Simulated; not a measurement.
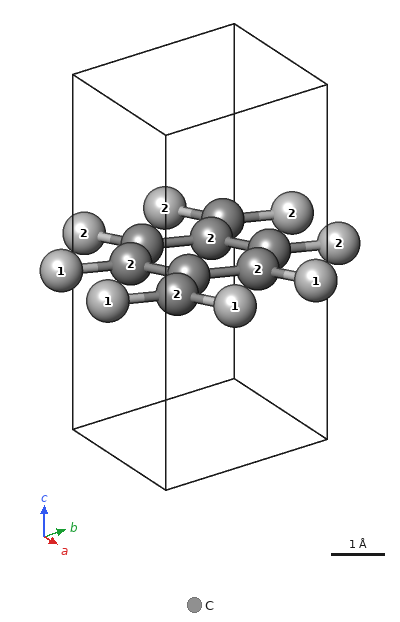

Figure 1. The structure (ball-and-stick view of the 2 × 2 repeat of the cell, with the vacuum cut short, seen slightly off an axis; neighbours outside the cell are drawn fainter; atoms are numbered from 1 in the order of the input). An atom can appear more than once, as a periodic image. Near neighbours in the periodic cell (some may lie outside the picture): C has 3 C at 1.42 Å.

Run report: C, single-point calculation

System: C (P6/mmm, 2 atoms in the cell).
Method: DFT LDA, scalar-relativistic, plane waves, PAW, PAW set soft_1, no spin polarisation.

The structure derives from a Materials Project entry. Figures and captions count atoms from 1; the log counts them from 0 in places.

**Input file**
```yaml
crystal:
  lattice:
    - [2.4561701622, 0.0, 0.0]
    - [-1.2280850811, 2.1271057565, 0.0]
    - [0.0, 0.0, 8.52380336]
  atoms:
    - { symbol: C, position: [0.33333333, 0.66666667, 0.0] }
    - { symbol: C, position: [0.66666667, 0.33333333, 0.0] }
basis:
  ecutwfc: 420
kpoints:
  mp_grid: { grid: [9, 9, 2] }
hamiltonian:
  xc: lda
  pseudopotentials: { kind: paw, paw: { folder: soft_1 } }
scf:
  occupations: { method: gaussian, width: 0.1 }
output:
  forces: true
  stress: true
  eigenvalues: true
```

Run on 4 threads of Arm Neoverse N1, 98 GiB of memory available, shared host.

Launch command:
```bash
dft run input.yaml --threads 4 --pin off --max-ram 12288MiB --backend cpu --events-out ev --progress --plain --runs-dir out
```

**The program's output**
```
Warning: [file] the record states the generating functional pbe (its physics header spells it `PBE`), which answers neither for hamiltonian.xc's functional nor for the lda family's — results may be inconsistent (PPs are generated against a specific XC)
Engine: dft, aarch64-unknown-linux-gnu
Pseudopotentials: kind: paw
Pseudopotential: C, paw, valence charge 4, recommended cutoff 420 eV (normal), [file]
Functional definition: SPW92
  exchange = slater_x
  correlation = pw_c
Crystal: 2 atoms, lattice volume = 44.533 Å³
Basis set: ecut = 420 eV, 839 PW (Γ)
Bands: 8, of which v1, the nominal top of the filled ones, is band 4 counted from 1 (3 counted from 0)
Symmetry: 24 space group operations
Space group: P6/mmm (ITA 191), of the structure as read, at distance tolerance 3.5e-5 Å
k-points: 24 of 162
Non-local potential: C, projectors of the file, l = 0: 2, l = 1: 2, l = 2: 1
PAW form: soft (Blöchl's): semilocal exchange-correlation on the pseudo side does not see the compensation charge
PAW frozen core: C, regenerated for the run's functional, and the local potential with it (the file was generated under x = pbe(κ = 0.804, μ = 0.2195149727645171), c = pbe(β = 0.06672455060314922))
PAW one-centre angular grid: C, 110 points (default); XC on 64 Gauss nodes
Initial density: superposition of atomic densities (neutral atoms: chi_scale 0, normalization atom)
Initial wavefunctions: pseudopotential atomic-orbital guess
Functional: x = slater, c = lda
SCF iter   1: F=—  HF=-487.216609 eV  |F-HF|=—  |Δ(HF+E_count)|=         —  Δρ=8.29e-2  dr2=2.79e0  ethr=3.10e-3  ⟨swp⟩=6.0  Hψ=1536  notcnv=0
preconditioner: auto → LDOS  [metal: Δε(μ)=0.000 eV  Ē_g=18.660 eV  σ=0.100 eV  W_gap=0.00  n_scr=4 (ndim 8)  ℏωp=15.7 eV  f_vac=0.523  D(μ)=0.56/eV (n_scr^D=4)  β→1.0]
SCF iter   2: F=—  HF=-485.896169 eV  |F-HF|=—  |Δ(HF+E_count)|=    1.32e0  Δρ=2.17e-2  dr2=8.09e-2  ethr=3.10e-3  ⟨swp⟩=3.5  Hψ=686  notcnv=0
SCF iter   3: F=—  HF=-485.909570 eV  |F-HF|=—  |Δ(HF+E_count)|=   1.34e-2  Δρ=2.50e-3  dr2=3.50e-3  ethr=1.01e-3  ⟨swp⟩=3.6  Hψ=560  notcnv=0
SCF iter   4: F=—  HF=-485.909304 eV  |F-HF|=—  |Δ(HF+E_count)|=   2.66e-4  Δρ=3.74e-4  dr2=3.78e-5  ethr=4.37e-5  ⟨swp⟩=2.8  Hψ=361  notcnv=0
SCF iter   5: F=—  HF=-485.909373 eV  |F-HF|=—  |Δ(HF+E_count)|=   6.88e-5  Δρ=2.79e-5  dr2=2.79e-7  ethr=4.73e-7  ⟨swp⟩=2.2  Hψ=293  notcnv=0
SCF iter   6: F=-485.909374 eV  HF=-485.909374 eV  |F-HF|=2.14e-9  |Δ(HF+E_count)|=   1.03e-6  Δρ=2.68e-6  dr2=1.08e-9  ethr=1.25e-9  ⟨swp⟩=8.6  Hψ=1326  notcnv=0
SCF 1 converged in 6 iterations: F = -485.909374 eV  dr2 = 1.08e-9
  greatest PAW one-centre occupation: 0.668 electrons in one spin orbital (limit 2), on the C atom at site 1 (counted from 0), in its partial waves of l = 0
```

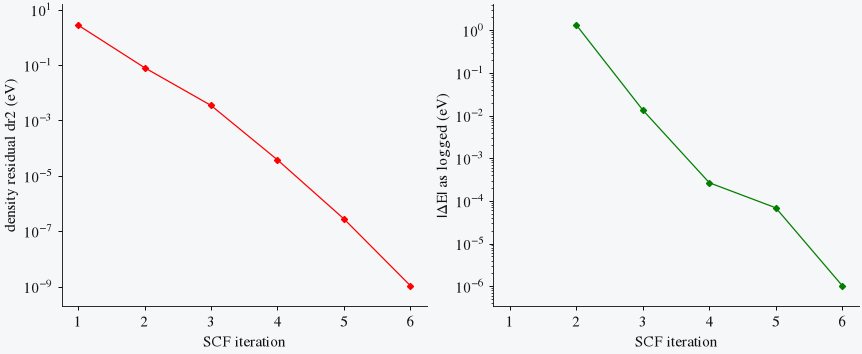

Figure 2. Convergence of the self-consistent field: density residual dr2 and size of the energy change against the SCF iteration. The residual falls at every step.

```
SCF converged after 6 iterations
Free energy (F): -485.909374 eV
Harris-Foulkes:  -485.909374 eV  (|F-HF|=2.14e-9)
Internal energy: -485.906588 eV  (E = F + TS)
E sigma→0 (E₀):  -485.907981 eV
Entropy (-TS):   -0.002786 eV (-1.393 meV/atom)
Fermi energy:    -0.035947 eV
--- Per-component energies (eV) ---
  E_band       = -73.151219
  E_kinetic    = 177.352954
  E_local      = -1195.874218  (includes V_loc(G=0)·N_el)
  E_nonlocal   = 49.036504
  E_hartree    = 514.327661
  E_xc         = -92.915244
  E_vxc        = -114.892620  (∫ρ·V_xc dr)
  E_paw        = -185.324191  (= ΣΔE_a)
  E_vpaw       = -17.428911  (= ΣTr[D̂ρ^β])
  E_aug_tail   = 0.000026  (compensation charges beyond the density's cutoff)
  E_ewald      = 247.364256
  E_core_change = 0.125665  (= ΣΔE_core)
  E_smearing   = -0.002786  (= −TS)
  E_closure    = -0.000000  (closes the sum)
  Σ components = -485.909374   (vs F -485.909374, Δ=0.00e0)
--- Forces (eV/Å), atoms counted from 1 ---
  atom   1  C     -0.00000000    -0.00000000     0.00000000
  atom   2  C      0.00000000     0.00000000     0.00000000
  max |Σ_I F_I| component: 3.70e-17 eV/Å
--- Stress (GPa, compression-positive) ---
       -2.328081       0.000000       0.000000
        0.000000      -2.328081       0.000000
        0.000000       0.000000      -0.002127
  P = ⅓ Tr σ = -1.5528 GPa (-15.528 kbar)
--- Band table (eV; the first three rows and the last of 24) ---
  k-point 0: bands = ["-19.4359", "-7.7597", "-3.0608", "-3.0608", "3.1005", "5.4404", "7.0658", "8.3220"]
  k-point 1: bands = ["-19.4358", "-7.7599", "-3.0611", "-3.0611", "3.7129", "4.0272", "8.3221", "8.3221"]
  k-point 2: bands = ["-19.1445", "-7.4072", "-4.1566", "-3.6403", "3.4984", "5.8284", "7.4410", "8.4312"]
  k-point 23: bands = ["-12.4637", "-12.4637", "-10.7198", "-0.0360", "-0.0360", "10.3553", "12.9639", "12.9639"]
```

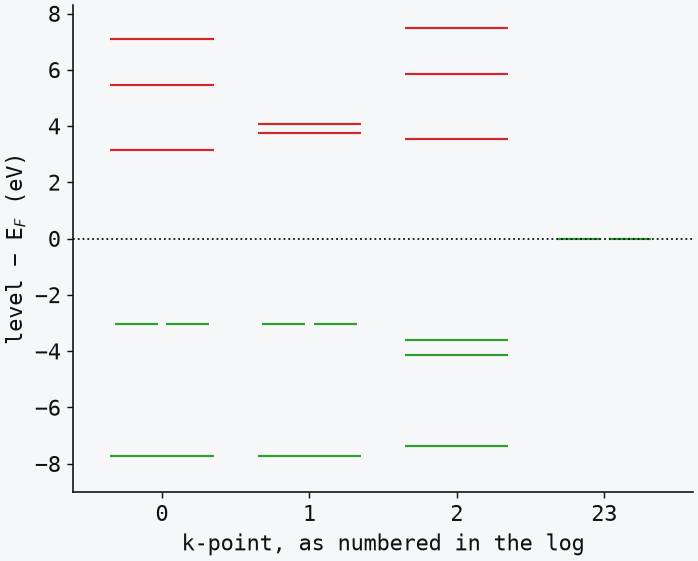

Figure 3. Kohn–Sham levels near the Fermi level (dotted) at the few k-points that the log prints; levels within 0.02 eV of each other stand side by side. The system is metallic on the full mesh.

**Summary**

| quantity | value |
| --- | --- |
| outcome | converged |
| space group (tolerance 0.01 Å) | P6/mmm (191) |
| electrons treated | 8 |
| free energy | −485.9094 eV |
| Fermi energy | −0.036 eV |
| gap on the k-point mesh | none (metallic) |
| pressure | −1.55 GPa |
| largest force (length of the vector) | under 0.001 eV/Å |
| wall time | 0.65 s (CPU time 1.3 s) |
| peak memory | 0.25 GiB |

The program warns: the PAW datasets were made with another functional.
